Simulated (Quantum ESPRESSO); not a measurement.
**Monolayer T-PbI2, strain +1 %: surface electronic structure**

Aim: the bands that angle-resolved photoemission would see on monolayer T-PbI2, strain +1 %, and the vacuum level. Spin–orbit coupling is left out of the bands unless a step names it.

Main program and level: Quantum ESPRESSO 7.5; DFT, PBEsol, plane waves, ultrasoft GBRV pseudopotentials, scalar-relativistic.

**1. The starting structure**

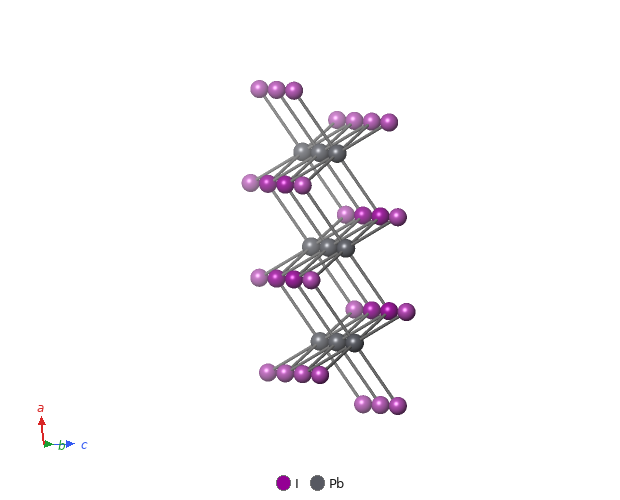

The starting structure, seen from the side, with the c axis across the page (iodine purple, lead dark grey). 2×2×1 cells are drawn. Some periodic images of atoms are drawn too.

The cell holds 3 atoms: 2 I and 1 Pb. Cell: a = 4.601 Å, b = 4.601 Å, c = 18.698 Å, α = 90.0°, β = 90.0°, γ = 120.0°. It derives from PbI2. How the cell was made: sheets cut from a layered crystal; 1 sheet; biaxial strain (%): 1. Regions: L1, 1 atom (1 I); L2, 1 atom (1 Pb); L3, 1 atom (1 I). Vacuum lies along c.

As a file:

```cif
data_structure
_symmetry_space_group_name_H-M 'P 1'
_symmetry_Int_Tables_number 1
_cell_length_a 4.6006
_cell_length_b 4.6005
_cell_length_c 18.6978
_cell_angle_alpha 90.000
_cell_angle_beta 90.000
_cell_angle_gamma 120.000
_cell_volume 342.72
loop_
_atom_site_label
_atom_site_type_symbol
_atom_site_fract_x
_atom_site_fract_y
_atom_site_fract_z
_atom_site_occupancy
I1 I 0.33333 0.66667 0.59888 1
Pb2 Pb 0.00000 0.00000 0.50000 1
I3 I 0.66667 0.33333 0.40112 1
```

**2. Relaxation**

Levels and vacuum steps follow bond lengths, so the atoms are relaxed first. A dispersion term is on.

The input, relax.in:

```
&control
  calculation = 'relax'
  prefix = 'pes'
  outdir = './tmp'
  pseudo_dir = './pp'
  tprnfor = .true.
  nstep = 45
  forc_conv_thr = 0.00117
/
&system
  ibrav = 0
  nat = 3
  ntyp = 2
  ecutwfc = 40.0
  ecutrho = 200.0
  occupations = 'smearing'
  nbnd = 22
  smearing = 'fd'
  degauss = 0.00147
  vdw_corr = 'dft-d3'
  dftd3_version = 4
/
&electrons
  conv_thr = 1.8e-08
  mixing_beta = 0.3
  electron_maxstep = 120
  mixing_mode = 'local-TF'
/
&ions
/
ATOMIC_SPECIES
I 126.9045 i_pbesol_v1.uspp.F.UPF
Pb 207.2000 pb_pbesol_v1.uspp.F.UPF
CELL_PARAMETERS angstrom
 4.600550000 0.000000000 0.000000000
 -2.300275000 3.984193171 0.000000000
 0.000000000 0.000000000 18.697810000
ATOMIC_POSITIONS crystal
I 0.333333333 0.666666667 0.598883506
Pb 0.000000000 0.000000000 0.500000000
I 0.666666667 0.333333333 0.401116494
K_POINTS automatic
6 6 1 0 0 0
```

Launch:

```bash
OMP_NUM_THREADS=1 mpirun -n 4 pw.x -nk 4 -in relax.in > relax.out
```

What it wrote:

```text
Program PWSCF v.7.5 starts

     This program is part of the open-source Quantum ESPRESSO suite
     for quantum simulation of materials; please cite
         "P. Giannozzi et al., J. Phys.:Condens. Matter 21 395502 (2009);
         "P. Giannozzi et al., J. Phys.:Condens. Matter 29 465901 (2017);
         "P. Giannozzi et al., J. Chem. Phys. 152 154105 (2020);
          URL
     in publications or presentations arising from this work. More details at

     Parallel version (MPI & OpenMP), running on       4 processor cores
     Number of MPI processes:                 4
     Threads/MPI process:                     1

     MPI processes distributed on     1 nodes
     47244 MiB available memory on the printing compute node when the environment starts

     Current dimensions of program PWSCF are:
     Max number of different atomic species (ntypx) = 10
     Max number of k-points (npk) =  40000
     Max angular momentum in pseudopotentials (lmaxx) =  4
     Message from routine setup:
     using ibrav=0 with symmetry is DISCOURAGED, use correct ibrav instead

     K-points division:     npool     =       4
     Subspace diagonalization in iterative solution of the eigenvalue problem:
     a serial algorithm will be used

     G-vector sticks info
     --------------------
     sticks:   dense  smooth     PW     G-vecs:    dense   smooth      PW
     Sum        1039     847    241               110469    79241   12329

     Using Slab Decomposition

     bravais-lattice index     =            0
     lattice parameter (alat)  =       8.6938  a.u.
     unit-cell volume          =    2312.7968 (a.u.)^3
     number of atoms/cell      =            3
     number of atomic types    =            2
     number of electrons       =        28.00
     number of Kohn-Sham states=           22
     kinetic-energy cutoff     =      40.0000  Ry
     charge density cutoff     =     200.0000  Ry
     scf convergence threshold =      1.8E-08
     mixing beta               =       0.3000
     number of iterations used =            8  local-TF  mixing
     energy convergence thresh.=      1.0E-04
     force convergence thresh. =      1.2E-03
     Exchange-correlation= SLA  PW   PSX  PSC
                           (   1   4  10   8   0   0   0)
     nstep                     =           45

     celldm(1)=   8.693780  celldm(2)=   0.000000  celldm(3)=   0.000000
     celldm(4)=   0.000000  celldm(5)=   0.000000  celldm(6)=   0.000000

     crystal axes: (cart. coord. in units of alat)
               a(1) = (   1.000000   0.000000   0.000000 )
               a(2) = (  -0.500000   0.866025   0.000000 )
               a(3) = (   0.000000   0.000000   4.064255 )

     reciprocal axes: (cart. coord. in units 2 pi/alat)
               b(1) = (  1.000000  0.577350 -0.000000 )
               b(2) = (  0.000000  1.154701  0.000000 )
               b(3) = (  0.000000 -0.000000  0.246048 )

     PseudoPot. # 1 for I  read from file:
     ./pp/i_pbesol_v1.uspp.F.UPF
     Pseudo is Ultrasoft + core correction, Zval =  7.0
     Generated by new atomic code, or converted to UPF format
     Using radial grid of  893 points,  6 beta functions with:
                l(1) =   0
                l(2) =   0
                l(3) =   1
                l(4) =   1
                l(5) =   2
                l(6) =   2
     Q(r) pseudized with  8 coefficients,  rinner =    1.500   1.500   1.500
                                                       1.500   1.500

     PseudoPot. # 2 for Pb read from file:
     ./pp/pb_pbesol_v1.uspp.F.UPF
     Pseudo is Ultrasoft + core correction, Zval = 14.0
     Generated by new atomic code, or converted to UPF format
     Using radial grid of  899 points,  6 beta functions with:
                l(1) =   0
                l(2) =   0
                l(3) =   1
                l(4) =   1
                l(5) =   2
                l(6) =   2
     Q(r) pseudized with  6 coefficients,  rinner =    1.000   1.000   1.000
                                                       1.000   1.000

     atomic species   valence    mass     pseudopotential
     I                 7.00   126.90450     I ( 1.00)
     Pb               14.00   207.20000     Pb( 1.00)

     12 Sym. Ops., with inversion, found

   Cartesian axes

     site n.     atom                  positions (alat units)
         1        I      tau(   1) = (  -0.0000000   0.5773503   2.4340155  )
         2        Pb     tau(   2) = (   0.0000000   0.0000000   2.0321277  )
         3        I      tau(   3) = (   0.5000000   0.2886751   1.6302399  )

     --------------------------------------------
     DFT-D3 Dispersion Correction (3-body terms):
     --------------------------------------------
       Reference C6 values for interpolation:

         atom   Coordination number   C6
         I          0.000           703.93
         I          0.997           717.00
         Pb         0.000          1477.63
         Pb         0.938          1266.00
         Pb         1.936          1088.91
         Pb         2.908          1048.37
         Pb         3.910           910.57

       Values used:

         atom   Coordination number  R0_AB[au]  C6      C8
         I          2.571            3.532    717.00  65856.01
         Pb         4.819            4.041    910.57 144158.37
         I          2.571            3.532    717.00  65856.01

         Molecular C6 ( Ry / a.u.^6 ) =      7006.62

     number of k points=     7  Fermi-Dirac smearing, width (Ry)=  0.0015
                       cart. coord. in units 2pi/alat
        k(    1) = (   0.0000000   0.0000000   0.0000000), wk =   0.0555556
        k(    2) = (   0.0000000   0.1924501   0.0000000), wk =   0.3333333
        k(    3) = (   0.0000000   0.3849002   0.0000000), wk =   0.3333333
        k(    4) = (   0.0000000  -0.5773503   0.0000000), wk =   0.1666667
        k(    5) = (   0.1666667   0.2886751   0.0000000), wk =   0.3333333
        k(    6) = (   0.1666667   0.4811252   0.0000000), wk =   0.6666667
        k(    7) = (   0.3333333   0.5773503   0.0000000), wk =   0.1111111

     Dense  grid:   110469 G-vectors     FFT dimensions: (  40,  40, 160)

     Smooth grid:    79241 G-vectors     FFT dimensions: (  36,  36, 144)

     Estimated max dynamical RAM per process >     167.92 MB

     Estimated total dynamical RAM >     590.79 MB

     Check: negative core charge=   -0.000004

     Initial potential from superposition of free atoms

     starting charge      27.9977, renormalised to      28.0000

     negative rho (up, down):  1.789E-02 0.000E+00
[...]
atom    2 type  2   force =     0.00000000    0.00000000    0.00000000
     atom    3 type  1   force =     0.00000000    0.00000000    0.00156889

     Total force =     0.002219     Total SCF correction =     0.000008
     Energy error            =      8.7E-05 Ry
     Gradient error          =      1.6E-03 Ry/Bohr

     number of scf cycles    =   6
     number of bfgs steps    =   5

     energy             old  =    -294.3200957364 Ry
     energy             new  =    -294.3201822925 Ry

     CASE: energy            _new < energy            _old

     new trust radius        =       0.0221828454 bohr
     new conv_thr            =       0.0000000002 Ry

ATOMIC_POSITIONS (crystal)
I                0.3333333330        0.6666666670        0.5967981103
Pb               0.0000000000       -0.0000000000        0.5000000000
I                0.6666666670        0.3333333330        0.4032018897

     XML data file
     NEW-OLD atomic charge density approx. for the potential

     Check: negative core charge=   -0.000004

[...]
per-process dynamical memory:    86.1 Mb

     Self-consistent Calculation

[...]
Threshold (ethr) on eigenvalues was too large:
     Diagonalizing with lowered threshold

[...]
total energy              =    -294.32021573 Ry
[...]
iteration #  3     ecut=    40.00 Ry     beta= 0.30
     Davidson diagonalization with overlap
     ethr =  3.28E-08,  avg # of iterations =  2.0

[...]
total cpu time spent up to now is      102.0 secs

     total energy              =    -294.32021687 Ry
     estimated scf accuracy    <       0.00000038 Ry

     iteration #  4     ecut=    40.00 Ry     beta= 0.30
     Davidson diagonalization with overlap
     ethr =  1.37E-09,  avg # of iterations =  1.7

     negative rho (up, down):  1.744E-02 0.000E+00

     total cpu time spent up to now is      103.6 secs

     total energy              =    -294.32021688 Ry
     estimated scf accuracy    <       0.00000007 Ry

     iteration #  5     ecut=    40.00 Ry     beta= 0.30
     Davidson diagonalization with overlap
     ethr =  2.50E-10,  avg # of iterations =  2.3

     negative rho (up, down):  1.746E-02 0.000E+00

     total cpu time spent up to now is      105.3 secs

     total energy              =    -294.32021688 Ry
     estimated scf accuracy    <       0.00000003 Ry

     iteration #  6     ecut=    40.00 Ry     beta= 0.30
     Davidson diagonalization with overlap
     ethr =  1.10E-10,  avg # of iterations =  1.6

     negative rho (up, down):  1.746E-02 0.000E+00

     total cpu time spent up to now is      106.9 secs

     total energy              =    -294.32021687 Ry
     estimated scf accuracy    <       0.00000001 Ry

     iteration #  7     ecut=    40.00 Ry     beta= 0.30
     Davidson diagonalization with overlap
     ethr =  4.34E-11,  avg # of iterations =  3.9

     negative rho (up, down):  1.749E-02 0.000E+00

     total cpu time spent up to now is      108.6 secs

     total energy              =    -294.32021685 Ry
     estimated scf accuracy    <          7.2E-09 Ry

     iteration #  8     ecut=    40.00 Ry     beta= 0.30
     Davidson diagonalization with overlap
     ethr =  2.56E-11,  avg # of iterations =  1.7

     negative rho (up, down):  1.749E-02 0.000E+00

     total cpu time spent up to now is      110.2 secs

     total energy              =    -294.32021685 Ry
     estimated scf accuracy    <          1.0E-09 Ry

     iteration #  9     ecut=    40.00 Ry     beta= 0.30
     Davidson diagonalization with overlap
     ethr =  3.73E-12,  avg # of iterations =  3.9

     negative rho (up, down):  1.750E-02 0.000E+00

     total cpu time spent up to now is      112.0 secs

     total energy              =    -294.32021684 Ry
     estimated scf accuracy    <          4.5E-10 Ry

     iteration # 10     ecut=    40.00 Ry     beta= 0.30
     Davidson diagonalization with overlap
     ethr =  1.61E-12,  avg # of iterations =  2.0

     negative rho (up, down):  1.750E-02 0.000E+00

     total cpu time spent up to now is      113.2 secs

     End of self-consistent calculation

          k = 0.0000 0.0000 0.0000 (  9917 PWs)   bands (ev):

[...]
0.6709   2.8172   3.1997   3.6318   4.5060   5.0326

          k = 0.0000 0.1925 0.0000 (  9899 PWs)   bands (ev):

[...]
0.9443   3.1819   3.3157   3.9707   4.1560   4.8038

          k = 0.0000 0.3849 0.0000 (  9887 PWs)   bands (ev):

[...]
1.5904   3.1714   3.8376   4.1341   4.8279   5.1217

          k = 0.0000-0.5774 0.0000 (  9932 PWs)   bands (ev):

   -18.6032 -18.5555 -18.5461 -18.5325 -18.5242 -14.0432 -13.8840  -9.9670
    -5.6535  -4.5441  -4.4922  -3.5617  -3.4415  -3.3191   0.5147   1.4446
     1.7087   2.9318   4.9277   4.9296   5.0945   5.3657

          k = 0.1667 0.2887 0.0000 (  9877 PWs)   bands (ev):

   -18.5832 -18.5593 -18.5423 -18.5396 -18.5305 -14.3248 -13.9209  -9.6635
    -4.9232  -4.7876  -4.0480  -3.6791  -3.4643  -2.7784   0.7193   1.0184
     1.3820   3.4994   3.7051   4.0058   4.2996   4.7228

          k = 0.1667 0.4811 0.0000 (  9872 PWs)   bands (ev):

   -18.5945 -18.5631 -18.5422 -18.5347 -18.5271 -14.0585 -13.8684  -9.9537
    -5.4554  -4.9428  -4.5433  -3.7145  -3.4862  -2.9296   0.9967   1.2896
     1.6908   3.4166   4.4810   4.8220   4.8400   5.3275

          k = 0.3333 0.5774 0.0000 (  9867 PWs)   bands (ev):

   -18.5809 -18.5809 -18.5360 -18.5332 -18.5332 -13.9058 -13.9058 -10.0509
    -5.2593  -5.2593  -4.9624  -3.6229  -3.6229  -2.8286   1.3433   1.3433
     1.8449   4.3208   4.6774   4.6774   5.0594   5.7027

     the Fermi energy is    -1.8179 ev

!    total energy              =    -294.32021684 Ry
     estimated scf accuracy    <          7.8E-11 Ry
     smearing contrib. (-TS)   =       0.00000000 Ry
     internal energy E=F+TS    =    -294.32021684 Ry

     The total energy is F=E-TS. E is the sum of the following terms:
     one-electron contribution =    -537.54871097 Ry
     hartree contribution      =     276.49824486 Ry
     xc contribution           =    -158.74655382 Ry
     ewald contribution        =     125.51927014 Ry
     DFT-D3 Dispersion         =      -0.04246706 Ry

     convergence has been achieved in  10 iterations

     negative rho (up, down):  1.750E-02 0.000E+00

     Forces acting on atoms (cartesian axes, Ry/au):

     atom    1 type  1   force =    -0.00000000   -0.00000000    0.00000967
     atom    2 type  2   force =     0.00000000    0.00000000    0.00000000
     atom    3 type  1   force =     0.00000000    0.00000000   -0.00000967

     Total force =     0.000014     Total SCF correction =     0.000009
     SCF correction compared to forces is large: reduce conv_thr to get better values
     Energy error            =      3.5E-05 Ry
     Gradient error          =      9.7E-06 Ry/Bohr

     bfgs converged in   7 scf cycles and   6 bfgs steps
     (criteria: energy <  1.0E-04 Ry, force <  1.2E-03 Ry/Bohr)

     End of BFGS Geometry Optimization

     Final energy             =    -294.3202168383 Ry

     File ./tmp/pes.bfgs deleted, as requested
Begin final coordinates

ATOMIC_POSITIONS (crystal)
I                0.3333333330        0.6666666670        0.5967981103
Pb               0.0000000000       -0.0000000000        0.5000000000
I                0.6666666670        0.3333333330        0.4032018897
End final coordinates

     XML data file, charge density, pseudopotentials, collected wavefunctions

     Called by init_run:

     Called by electrons:

     Called by c_bands:

     Called by *egterg:

     Called by h_psi:
                                        0.00s GPU  (     509 calls)

     General routines

     Parallel routines

=------------------------------------------------------------------------------=
   JOB DONE.
=------------------------------------------------------------------------------=
```

It took 1.9 min on 4 MPI ranks of Arm Neoverse V1, shared host; 7.6 min of CPU time.

Relaxation path:

| step | energy less that of the first step (eV) | largest force (eV/Å) |
| --- | --- | --- |
| 1 | 0.0000 | 0.1332 |
| 2 | -0.0007 | 0.1241 |
| 3 | -0.0014 | 0.1138 |
| 4 | -0.0024 | 0.0985 |
| 5 | -0.0036 | 0.0753 |
| 6 | -0.0047 | 0.0403 |
| 7 | -0.0052 | 0.0002 |

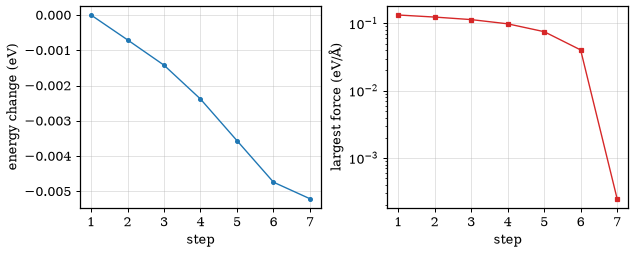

Energy and largest force along the relaxation.

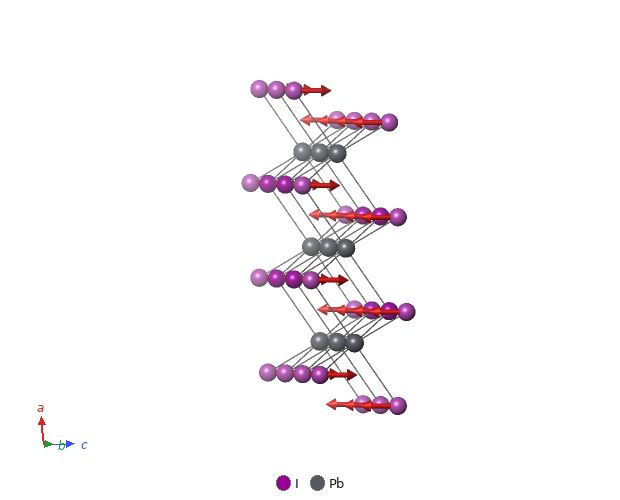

Displacements in the relaxation, exaggerated; the longest in the cell stands for 0.04 Å. 2×2×1 cells are drawn. Some periodic images of atoms are drawn too.

The atoms that moved most (Å):

```
atom     dx     dy      dz  length
  I3  0.000  0.000   0.039   0.039
  I1  0.000  0.000  -0.039   0.039
```

Final coordinates:

```xyz
3
Lattice="4.6006 0.0000 0.0000 -2.3003 3.9842 0.0000 0.0000 0.0000 18.6978" Properties=species:S:1:pos:R:3
I     0.0000    2.6561   11.1588
Pb    0.0000    0.0000    9.3489
I     2.3003    1.3281    7.5390
```

Numbers from this step:

| Quantity | Value |
| --- | --- |
| free energy | -4004.4306 eV |
| Fermi energy | -1.818 eV |
| gap on the k-mesh | 2.403 eV |

The relaxation ends 1.7 meV an atom lower, with a largest force of 2.5e-4 eV/Å.

(Part 1 of 3 ends here.)

[Logs are printed without paths, hosts, clocks, repeated set-up lines and the standing remarks that a program may print on its own settings, such as how far it seeks lower states.]

[Hosts, paths, dates, database ids (printed as entryN), source tags and the programs' standing remarks are cut or masked in the printed files.]

[Maps of the electrostatic potential energy from the unnamed code leave out the sawtooth potential of an applied field or a dipole correction, so their vacuum need not be flat; work functions include it.]
